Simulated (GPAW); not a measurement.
# The C K absorption edge of Nb₄C₃ beside the emission into the same level

Nb₄C₃ (space group Pm3̄m, No. 221); a = 4.471 Å. The nearest neighbours of the C atom in question are six Nb at 2.24 Å. GPAW gave the spectrum, with LDA and dipole transitions into the empty bands. The core level stays filled, so the final states are those of the ground state. The lines are broadened by a Gaussian of 0.9 eV full width that widens to 3.5 eV at 25 eV.

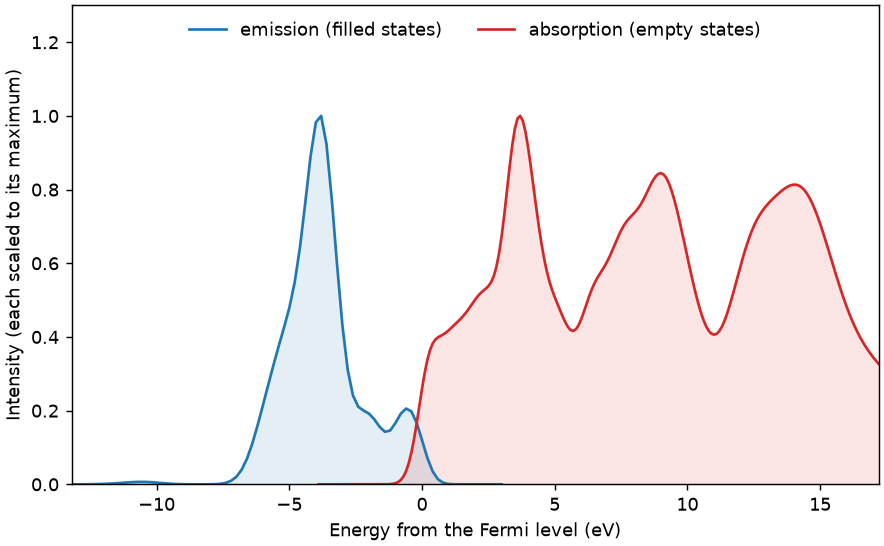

The emission is strongest 3.9 eV below the Fermi level, the absorption 3.7 eV above it. There is no gap on the mesh used, so the filled and empty parts meet. Both parts show the p character at the C atom: emission that of the filled bands, absorption that of the empty ones. Such bands belong to the neighbours as well. The missing core hole would change the absorption, in the first few eV most of all. Whether Nb₄C₃ takes this structure at room conditions isn't tested here.

Unless a measurement is named, the values are calculated.

Measured cost of the runs behind these results (GPAW, LDA, Nb4C3, 7 atoms, cutoff 430 eV), all on 4 MPI ranks of Arm Neoverse V2, shared host:

| run | k-mesh | spectrum's k-mesh | empty bands | wall time |
| --- | --- | --- | --- | --- |
| SCF | 6×6×6 | – | – | 28 s |
| core-level spectrum | 8×8×8 | 7×7×7 | 76 | 96 s |
